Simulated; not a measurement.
# Zone-centre vibrations of NaCl

NaCl in the cubic space group Fm3̄m, with a = 5.464 Å. Zone-centre modes computed with LDA by linear response, at the computed lattice constants. Each line is drawn with a width of 6 cm⁻¹, chosen for the plot; the lines are those of transverse modes, and the longitudinal ones of polar modes lie higher.

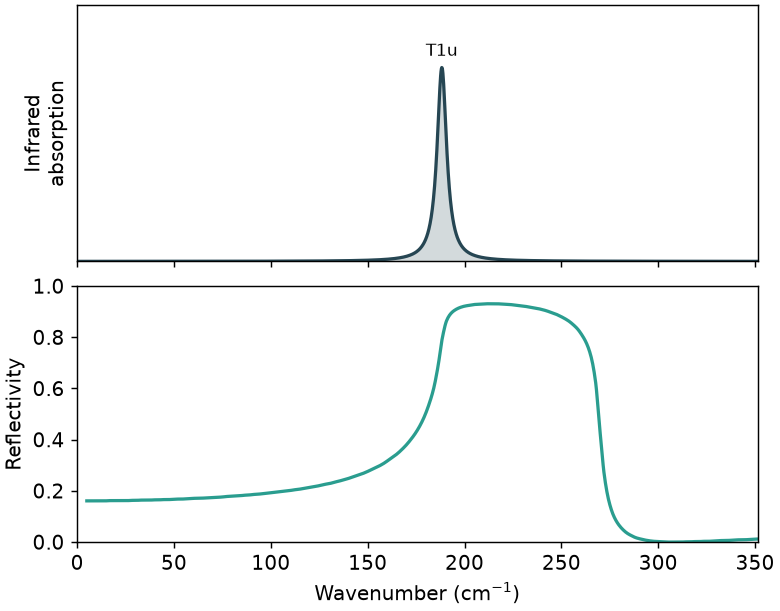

With two atoms in the primitive cell there are 3 optical modes. The two transverse ones lie at 188.3 cm⁻¹; the longitudinal one is lifted by its electric field. The vibrations raise the dielectric constant from 2.67 (electrons alone) to 5.47. By the Lyddane–Sachs–Teller relation the longitudinal partner of the single infrared mode then lies at 270 cm⁻¹. More than 80 % of the light is reflected from about 190 to 260 cm⁻¹: the reststrahlen band. The reflectivity treats each mode as an oscillator whose damping is assumed to be 2 % of its frequency.

The run (DFPT phonons, LDA, NaCl, 2 atoms, k-mesh 8×8×8, cutoff 420 eV) took 3.9 s on 4 threads of Arm Neoverse V1, shared host.
